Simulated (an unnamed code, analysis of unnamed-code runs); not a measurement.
# In_Mg under the (100) surface of MgH2: energy against depth

Question: does neutral In_Mg prefer the (100) surface of MgH2 or the inside, and by how much? The same defect is put at one site in each of several layers from the top towards the middle of one slab. Model: a cell of 96 host atoms with 1 Mg taken out and 1 In put in.

Method: plane-wave PAW DFT, PBE and HSE06; a slab with vacuum, neutral defects, in the unnamed code.

## Step 1: The structure

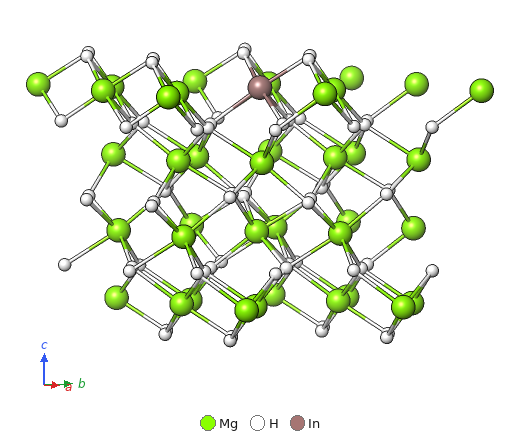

Start, viewed from the side, with the c axis up; magnesium green, hydrogen white, indium brown. Bonds to atoms that aren't drawn are left out. Some periodic images of atoms are drawn too.

The cell holds 96 atoms: 31 Mg, 64 H and 1 In. Cell: a = 9.791 Å, b = 10.785 Å, c = 22.000 Å, α = 90.0°, β = 90.0°, γ = 90.0°. It derives from MgH2 (space group Pbcn), repeated 2×2×1. Vacuum lies along c. Nearest the centre at fractional (0.367, 0.684, 0.653): In30 at 0.00 Å, H42 at 1.83 Å, H46 at 1.89 Å, H47 at 1.93 Å, H41 at 1.93 Å, H91 at 1.96 Å, Mg80 at 2.83 Å, Mg32 at 2.83 Å.

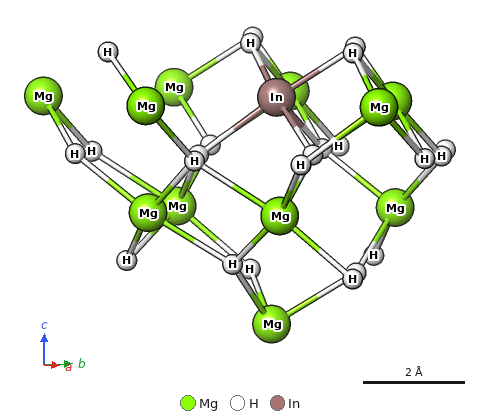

The atoms within 5 Å of the centre.

The cell's shortest repeat is 9.8 Å.

## Step 2: The clean slab

The slab is cut stoichiometric, symmetric and without a dipole, at the in-plane lattice of the database's bulk structure, and all its atoms relax. Miller indices refer to pymatgen's conventional standard cell, whose axes can be ordered otherwise than in the space-group symbol.

slab/input.yaml

```yaml
crystal:
  lattice:
    - [4.895504, 0.0, 0.0]
    - [0.0, 5.392622, 0.0]
    - [0.0, 0.0, 22.0]
  atoms:
    - { symbol: Mg, position: [0.25, 0.1684724, 0.3473044] }
    - { symbol: Mg, position: [0.75, 0.3315276, 0.4491015] }
    - { symbol: Mg, position: [0.75, 0.8315276, 0.3473044] }
    - { symbol: Mg, position: [0.25, 0.6684724, 0.4491015] }
    - { symbol: Mg, position: [0.25, 0.1684724, 0.5508985] }
    - { symbol: Mg, position: [0.75, 0.3315276, 0.6526956] }
    - { symbol: Mg, position: [0.75, 0.8315276, 0.5508985] }
    - { symbol: Mg, position: [0.25, 0.6684724, 0.6526956] }
    - { symbol: H, position: [0.5801877, 0.1089313, 0.3936612] }
    - { symbol: H, position: [0.4198123, 0.3910687, 0.4954583] }
    - { symbol: H, position: [0.0801877, 0.3910687, 0.4027446] }
    - { symbol: H, position: [0.9198123, 0.1089313, 0.3009475] }
    - { symbol: H, position: [0.0801877, 0.8910687, 0.3936612] }
    - { symbol: H, position: [0.9198123, 0.6089313, 0.4954583] }
    - { symbol: H, position: [0.5801877, 0.6089313, 0.4027446] }
    - { symbol: H, position: [0.4198123, 0.8910687, 0.3009475] }
    - { symbol: H, position: [0.5801877, 0.1089313, 0.5972554] }
    - { symbol: H, position: [0.4198123, 0.3910687, 0.6990525] }
    - { symbol: H, position: [0.0801877, 0.3910687, 0.6063388] }
    - { symbol: H, position: [0.9198123, 0.1089313, 0.5045417] }
    - { symbol: H, position: [0.0801877, 0.8910687, 0.5972554] }
    - { symbol: H, position: [0.9198123, 0.6089313, 0.6990525] }
    - { symbol: H, position: [0.5801877, 0.6089313, 0.6063388] }
    - { symbol: H, position: [0.4198123, 0.8910687, 0.5045417] }
basis:
  ecutwfc: 420
  xc_grid: 2
hamiltonian:
  xc: pbe
  pseudopotentials: { kind: paw, paw: { folder: soft_1 } }
kpoints:
  mp_grid: { grid: [4, 4, 1] }
scf:
  occupations: { method: fermi_dirac, width: 0.01 }
  max_iter: 80
relax:
  f_tol: 0.01
  max_steps: 100
  random_displacement: { amplitude: 0.03, seed: 7060 }
output:
  forces: true
  eigenvalues: true
```

Run with:

```
dft run input.yaml --threads 32 --pin off --max-ram 84787MiB --backend cuda --events-out ev --progress --plain --runs-dir out --max-vram 78GiB
```

Numbers of over 12 decimals in the logs are rounded to 6 here.

The log of the run:

```text
[...]
Engine: dft, aarch64-unknown-linux-gnu
[...]
Pseudopotential: Mg, paw, valence charge 10, recommended cutoff 420 eV (normal), soft_1/Mg.paw
Pseudopotential: H, paw, valence charge 1, recommended cutoff 420 eV (normal), soft_1/H.paw
Functional definition: PBE
[...]
Crystal: 24 atoms, lattice volume = 580.791 Å³
Basis set: ecut = 420 eV, 11295 PW (Γ), exchange–correlation on 72×80×300 points (8 copies of the dense FFT grid, shifted against one another)
Bands: 72, of which v1, the nominal top of the filled ones, is band 48 counted from 1 (47 counted from 0)
[...]
k-points: 10 of 16 (time reversal used)
[...]
relax step   1: F+E_penalty+E_count = -15645.68452700 eV  Δ(F+E_penalty+E_count) = +0.000e0 eV  max|allowed force component| = 1.175e0 eV/Å  Δτ_max = 0.0000 Å  (9 SCF iters, dr2 threshold 2.50e-6 eV,  [...]
[...]
preconditioner: auto → Resta (q_TF=auto, 2.021 Å⁻¹)  ε∞=1.9  [insulator: Δε(μ)=3.254 eV  Ē_g=9.029 eV  σ=0.010 eV  W_gap=1.00  n_scr=86 (ndim 8)  ℏωp=8.7 eV  f_vac=0.542  D(μ)=0.00/eV (n_scr^D=0)  ε∞_ [...]
[...]
SCF iter   1: F=—  HF=-15646.354097 eV  |F-HF|=—  |Δ(HF+E_count)|=         —  Δρ=3.59e-3  dr2=7.31e-2  ethr=6.16e-4  ⟨swp⟩=4.0  Hψ=1522  notcnv=0  defer=189
[...]
SCF iter   5: F=-15646.340348 eV  HF=-15646.340348 eV  |F-HF|=2.48e-7  |Δ(HF+E_count)|=   2.62e-5  Δρ=1.16e-5  dr2=1.76e-6  ethr=2.01e-9  ⟨swp⟩=15.3  Hψ=4274  notcnv=0
[...]
SCF 5 converged in 6 iterations: F = -15646.344812 eV  dr2 = 1.31e-10
[...]
relax step   5: F+E_penalty+E_count = -15646.34481153 eV  Δ(F+E_penalty+E_count) = -3.209e-4 eV  max|allowed force component| = 3.411e-3 eV/Å  Δτ_max = 0.0046 Å  (6 SCF iters, accepted)
SCF converged after 6 iterations
[...]
--- Relaxed structure (5 steps of the walk, 5 accepted, 0 SCFs on fresh bases) ---
[...]
```

Run time: 3 s. Hardware: 1 × NVIDIA GB200 with 32 threads of Arm Neoverse V2, shared host; peak memory 1.1 GiB; 16 s of CPU time.

The steps of the relaxation:

```tsv
step	energy less that of the first step (eV)	largest force component (eV/Å)
1	0.0000	1.1749
2	-0.6154	0.1758
3	-0.6558	0.0685
4	-0.6600	0.0145
5	-0.6603	0.0034
```

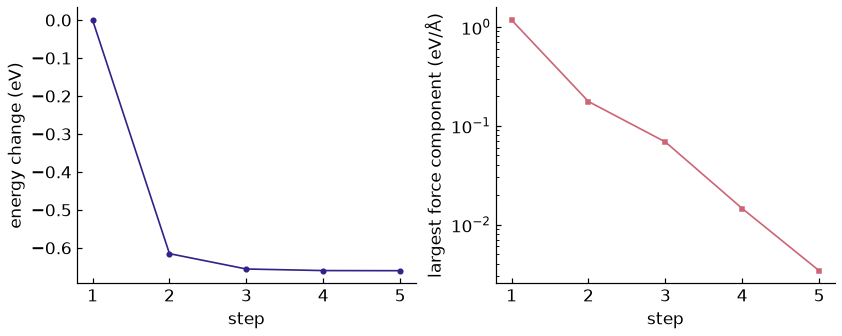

Energy and largest force along the relaxation.

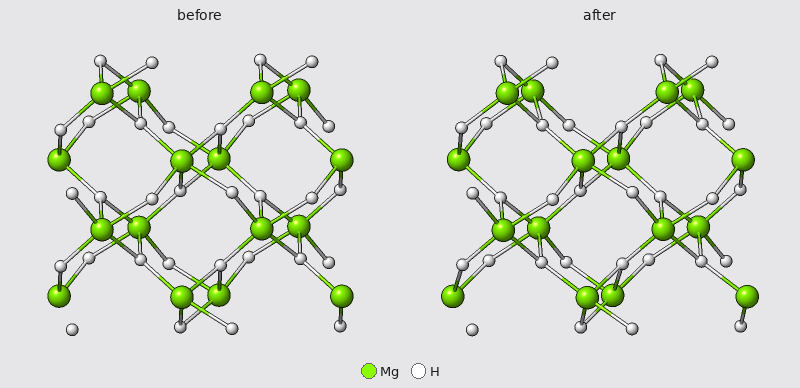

The structure before and after the relaxation, drawn at the same scale. Bonds to atoms that aren't drawn are left out.

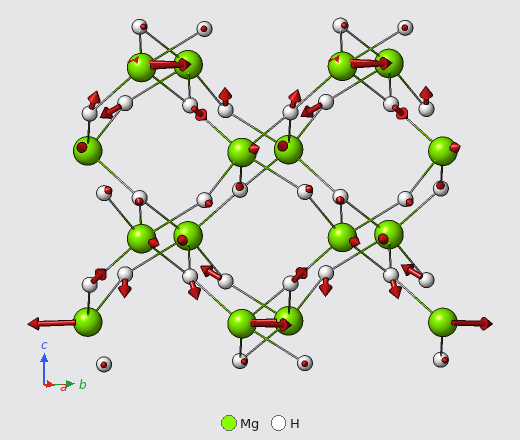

Displacements in the relaxation from the typed sites, exaggerated, the mean shift taken out; the longest in the cell stands for 0.21 Å. Bonds to atoms that aren't drawn are left out. 1×2×1 cells are drawn.

The atoms that moved most (Å, from the sites as typed, ahead of the random displacement, the mean shift of all atoms taken out):

```tsv
atom	dx	dy	dz	length
Mg8	-0.082	-0.198	0.009	0.214
Mg3	-0.082	0.198	-0.009	0.214
Mg6	-0.082	0.198	0.008	0.214
Mg1	-0.082	-0.198	-0.008	0.214
H19	-0.068	-0.076	-0.053	0.115
H23	-0.068	0.076	-0.053	0.115
H9	-0.068	0.076	0.053	0.115
H13	-0.068	-0.076	0.052	0.114
```

The relaxed structure:

```xyz
24
Lattice="4.8955 0.0000 0.0000 0.0000 5.3926 0.0000 0.0000 0.0000 22.0000" Properties=species:S:1:pos:R:3
Mg    1.1478    0.7126    7.6280
Mg    3.7256    1.8203    9.8628
Mg    3.5955    4.6838    7.6278
Mg    1.2779    3.5757    9.8626
Mg    1.2777    0.8793   12.1286
Mg    3.5953    1.9871   14.3633
Mg    3.7255    4.5165   12.1287
Mg    1.1475    3.4085   14.3635
H     2.7782    0.6648    8.7091
H     2.0925    2.1020   10.8844
H     0.4488    2.0968    8.7774
H     4.5283    0.5840    6.6158
H     0.3305    4.7310    8.7087
H     4.5403    3.2939   10.8844
H     2.8965    3.2991    8.7770
H     2.0807    4.8129    6.6155
H     2.8964    0.6027   13.2141
H     2.0804    2.1159   15.3756
H     0.3303    2.0347   13.2824
H     4.5403    0.5975   11.1069
H     0.4486    4.7931   13.2142
H     4.5281    3.2796   15.3757
H     2.7780    3.3611   13.2825
H     2.0925    4.7984   11.1069
```

With the common shift taken out, atoms move by up to 0.21 Å from the bulk-cut sites, and by up to 0.08 Å along the normal.

On a dense mesh the slab's energy differs by under 1 meV an atom, so the sampling is kept; the layers are compared at one sampling, where most of this error should cancel, which was not tested.

## Step 3: Does the supercell reconstruct?

The clean supercell is relaxed from displaced atoms, since a reconstruction that only the larger cell allows would otherwise be counted to the defect.

pristine.relax/input.yaml

```yaml
crystal:
  lattice:
    - [9.791008, 0.0, 0.0]
    - [0.0, 10.785244, 0.0]
    - [0.0, 0.0, 22.0]
  atoms:
    - { symbol: Mg, position: [0.1172302, 0.06606735, 0.34672908] }
    - { symbol: Mg, position: [0.38051104, 0.16877853, 0.44830776] }
    - { symbol: Mg, position: [0.36722571, 0.43428182, 0.34671722] }
    - { symbol: Mg, position: [0.13051306, 0.33153677, 0.4483012] }
[... 86 atom lines left out ...]
    - { symbol: H, position: [0.53373339, 0.68865903, 0.60374386] }
    - { symbol: H, position: [0.96371779, 0.55540091, 0.50486013] }
    - { symbol: H, position: [0.54582015, 0.94441489, 0.60064725] }
    - { symbol: H, position: [0.96247935, 0.80407796, 0.69889522] }
    - { symbol: H, position: [0.78373375, 0.81164293, 0.60374905] }
    - { symbol: H, position: [0.71371968, 0.9449018, 0.50485825] }
basis:
  ecutwfc: 420
  xc_grid: 2
hamiltonian:
  xc: pbe
  pseudopotentials: { kind: paw, paw: { folder: soft_1 } }
kpoints:
  mp_grid: { grid: [2, 2, 1] }
scf:
  occupations: { method: fermi_dirac, width: 0.01 }
  max_iter: 100
output:
  forces: true
relax:
  f_tol: 0.015
  max_steps: 80
  random_displacement: { amplitude: 0.05, seed: 7069 }
```

The log of the run:

```text
[...]
Crystal: 96 atoms, lattice volume = 2323.165 Å³
Basis set: ecut = 420 eV, 45417 PW (Γ), exchange–correlation on 144×150×300 points (8 copies of the dense FFT grid, shifted against one another)
Bands: 288, of which v1, the nominal top of the filled ones, is band 192 counted from 1 (191 counted from 0)
[...]
k-points: 4
[...]
SCF 1 converged in 7 iterations: F = -62584.816592 eV  dr2 = 2.33e-6
[...]
relax step   1: F+E_penalty+E_count = -62584.81659241 eV  Δ(F+E_penalty+E_count) = +0.000e0 eV  max|allowed force component| = 5.844e-1 eV/Å  Δτ_max = 0.0000 Å  (7 SCF iters, dr2 threshold 5.63e-6 eV, [...]
[...]
SCF 4 converged in 5 iterations: F = -62585.379238 eV  dr2 = 6.84e-8
[...]
relax step   4: F+E_penalty+E_count = -62585.37923810 eV  Δ(F+E_penalty+E_count) = -2.625e-3 eV  max|allowed force component| = 3.096e-3 eV/Å  Δτ_max = 0.0151 Å  (5 SCF iters, accepted)
SCF converged after 5 iterations
[...]
```

Wall time 3.6 s (1 × NVIDIA GB200 with 32 threads); peak memory 1.3 GiB.

Atoms end at most 0.01 Å from the small cell's positions, so the small cell's structure is at least a local minimum.

## Step 4: The defect, layer by layer

Each layer's defect is relaxed from random displacements. Layer 1 is shown in full.

layer1_M1.relax/input.yaml

```yaml
crystal:
  lattice:
    - [9.791008, 0.0, 0.0]
    - [0.0, 10.785244, 0.0]
    - [0.0, 0.0, 22.0]
  atoms:
    - { symbol: Mg, position: [0.1171372, 0.06600567, 0.34678226] }
    - { symbol: Mg, position: [0.38048618, 0.16880342, 0.44832046] }
[... 2 atom lines left out ...]
    - { symbol: Mg, position: [0.13051075, 0.08146615, 0.55128858] }
    - { symbol: Mg, position: [0.36708512, 0.18430677, 0.65290051] }
    - { symbol: Mg, position: [0.38057959, 0.41878974, 0.55126807] }
    - { symbol: Mg, position: [0.11727133, 0.31629996, 0.65283606] }
[... 5 atom lines left out ...]
    - { symbol: H, position: [0.46375841, 0.30537529, 0.49476002] }
[... 2 atom lines left out ...]
    - { symbol: H, position: [0.29576839, 0.05584864, 0.60067041] }
[... 2 atom lines left out ...]
    - { symbol: H, position: [0.46372063, 0.05550118, 0.5049109] }
    - { symbol: H, position: [0.04598943, 0.44437759, 0.60041832] }
    - { symbol: H, position: [0.46250923, 0.30393887, 0.69896875] }
    - { symbol: H, position: [0.28381156, 0.3117433, 0.60375661] }
    - { symbol: H, position: [0.21385948, 0.44492192, 0.50477384] }
[... 1 atom line left out ...]
    - { symbol: Mg, position: [0.3805468, 0.6687742, 0.44831757] }
[... 1 atom line left out ...]
    - { symbol: Mg, position: [0.13052158, 0.83150903, 0.44832148] }
    - { symbol: Mg, position: [0.13052065, 0.58146783, 0.5512097] }
    - { symbol: In, position: [0.36735555, 0.68419163, 0.65279143] }
    - { symbol: Mg, position: [0.38060382, 0.91882407, 0.55129153] }
    - { symbol: Mg, position: [0.11737528, 0.81597203, 0.65273776] }
[... 1 atom line left out ...]
    - { symbol: H, position: [0.2137346, 0.69486834, 0.49471462] }
[... 3 atom lines left out ...]
    - { symbol: H, position: [0.46379589, 0.80535261, 0.49479402] }
[... 2 atom lines left out ...]
    - { symbol: H, position: [0.295932, 0.55592455, 0.60049121] }
    - { symbol: H, position: [0.2125159, 0.69598768, 0.69872843] }
    - { symbol: H, position: [0.03376841, 0.68870933, 0.60359659] }
    - { symbol: H, position: [0.46389723, 0.55533151, 0.50479586] }
    - { symbol: H, position: [0.04590283, 0.9443551, 0.60055188] }
    - { symbol: H, position: [0.4625111, 0.80410808, 0.69881676] }
    - { symbol: H, position: [0.28387633, 0.8115772, 0.60366539] }
    - { symbol: H, position: [0.21378406, 0.94486817, 0.50487478] }
[... 4 atom lines left out ...]
    - { symbol: Mg, position: [0.63059941, 0.08154841, 0.55131075] }
[... 2 atom lines left out ...]
    - { symbol: Mg, position: [0.61721097, 0.31593209, 0.65291604] }
[... 12 atom lines left out ...]
    - { symbol: H, position: [0.54589236, 0.44432808, 0.60062751] }
[... 2 atom lines left out ...]
    - { symbol: H, position: [0.7137758, 0.44488318, 0.50482557] }
[... 3 atom lines left out ...]
    - { symbol: Mg, position: [0.63053987, 0.83150219, 0.44834138] }
    - { symbol: Mg, position: [0.63060024, 0.58148227, 0.55127956] }
    - { symbol: Mg, position: [0.86732761, 0.68431323, 0.65280531] }
[... 1 atom line left out ...]
    - { symbol: Mg, position: [0.61729563, 0.8160204, 0.65282402] }
[... 1 atom line left out ...]
    - { symbol: H, position: [0.71371899, 0.69482156, 0.49472774] }
[... 3 atom lines left out ...]
    - { symbol: H, position: [0.96378146, 0.80537092, 0.4947525] }
[... 2 atom lines left out ...]
    - { symbol: H, position: [0.79597602, 0.55594579, 0.60055561] }
    - { symbol: H, position: [0.71259289, 0.69619836, 0.69882365] }
    - { symbol: H, position: [0.53388352, 0.68860664, 0.60371157] }
    - { symbol: H, position: [0.96375691, 0.55531638, 0.50475639] }
    - { symbol: H, position: [0.54592644, 0.94435376, 0.60058726] }
    - { symbol: H, position: [0.96264757, 0.80417136, 0.69874864] }
    - { symbol: H, position: [0.7837734, 0.81161931, 0.60367388] }
    - { symbol: H, position: [0.71376976, 0.94491621, 0.50487699] }
basis:
  ecutwfc: 420
  xc_grid: 2
hamiltonian:
  xc: pbe
  pseudopotentials: { kind: paw, paw: { folder: soft_1 } }
kpoints:
  mp_grid: { grid: [2, 2, 1] }
magnetization:
  spin_polarized: true
  initial_magnetization: 1
  spin_locking: { lock_magnetization: hard }
scf:
  occupations: { method: fermi_dirac, width: 0.01 }
  max_iter: 80
output:
  forces: true
relax:
  f_tol: 0.03
  max_steps: 90
  random_displacement: { amplitude: 0.05, seed: 7061 }
```

The log of the run:

```text
[...]
Crystal: 96 atoms, lattice volume = 2323.165 Å³
Basis set: ecut = 420 eV, 45417 PW (Γ), exchange–correlation on 144×150×300 points (8 copies of the dense FFT grid, shifted against one another)
Bands: 290, of which v1, the nominal top of the filled ones, is band 194 counted from 1 (193 counted from 0)
[...]
SCF 1 converged in 8 iterations: F = -66256.320587 eV  dr2 = 1.14e-6
[...]
relax step   1: F+E_penalty+E_count = -66256.32058702 eV  Δ(F+E_penalty+E_count) = +0.000e0 eV  max|allowed force component| = 1.425e0 eV/Å  Δτ_max = 0.0000 Å  (8 SCF iters, dr2 threshold 2.25e-5 eV,  [...]
[...]
SCF 6 converged in 8 iterations: F = -66257.509389 eV  dr2 = 1.46e-9
relax step   6: F+E_penalty+E_count = -66257.50938879 eV  Δ(F+E_penalty+E_count) = -2.455e-2 eV  max|allowed force component| = 2.246e-2 eV/Å  Δτ_max = 0.0723 Å  (8 SCF iters, accepted)
SCF converged after 8 iterations
[...]
```

Wall time 11 s (1 × NVIDIA GB200 with 32 threads); peak memory 1.6 GiB.

Relaxation path:

```tsv
step	energy less that of the first step (eV)	largest force component (eV/Å)
1	0.0000	1.4251
2	-0.9066	0.6488
3	-1.1126	0.2414
4	-1.1643	0.1746
5	-1.0924	0.4096
6	-1.1888	0.0225
```

Relaxation step 5 was tried and not accepted.

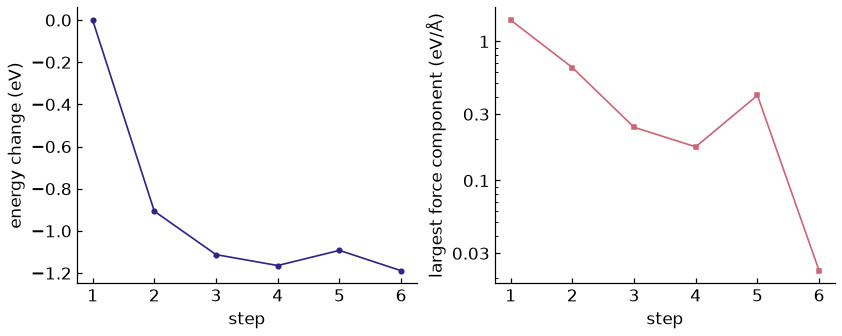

Energy and largest force along the relaxation.

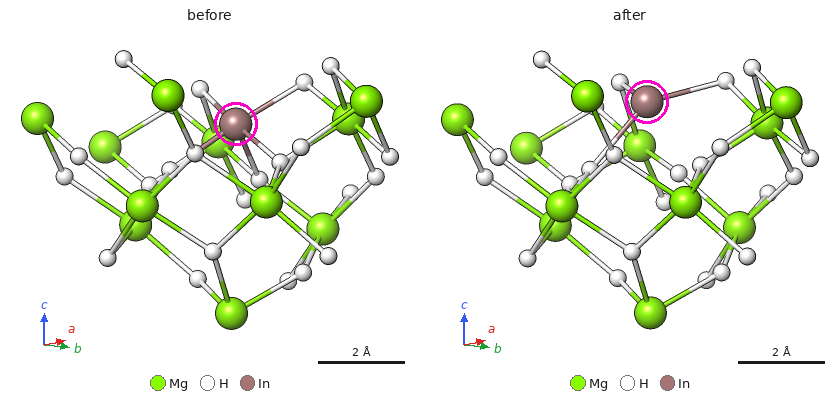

Before and after: the atoms that start within 5 Å of the centre. In30, which moves most, is ringed if it is among them.

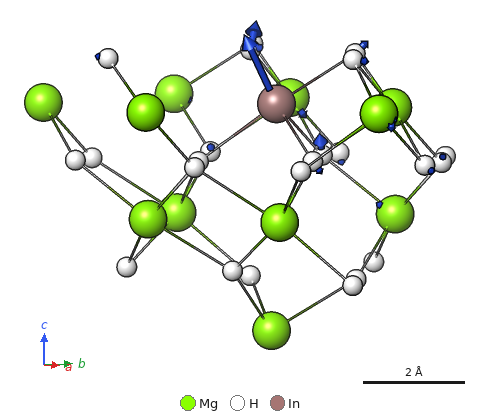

Displacements in the relaxation from the typed sites near the centre, exaggerated, the mean shift taken out; the longest in the cell stands for 0.59 Å.

The atoms that moved most (Å, from the sites as typed, ahead of the random displacement, the mean shift of all atoms taken out):

```tsv
atom	dx	dy	dz	length
In30	0.052	-0.284	0.512	0.588
H42	-0.097	0.089	0.195	0.236
H47	0.077	-0.056	0.142	0.171
Mg32	0.019	0.057	-0.078	0.099
H46	0.019	0.061	0.064	0.091
Mg80	0.003	-0.008	-0.083	0.084
H90	0.009	0.076	-0.011	0.077
H91	0.015	0.037	-0.054	0.067
```

Neighbours of In30 at the end:

```tsv
atom	distance (Å)
H42	1.872
H46	1.952
H41	2.107
H47	2.302
H91	2.320
Mg80	2.998
Mg32	3.099
H69	3.331
```

All relaxations:

```tsv
layer	depth (Å)	moment (μB)	outcome	structures computed	largest displacement from the input (Å)	time
1	1.02	1	converged	6	0.59	11 s
2	3.25	1	converged	6	0.34	9.5 s
```

The relaxation ends 12 meV an atom lower than the displaced start, with a largest force component of 0.022 eV/Å.

(Part 1 of 2 ends here.)

[Logs are printed without paths, hosts, clocks, repeated set-up lines and the standing remarks that a program may print on its own settings, such as how far it seeks lower states.]

[Hosts, paths, dates, database ids (printed as entryN), source tags and the programs' standing remarks are cut or masked in the printed files.]

[Maps of the electrostatic potential energy from the unnamed code leave out the sawtooth potential of an applied field or a dipole correction, so their vacuum need not be flat.]
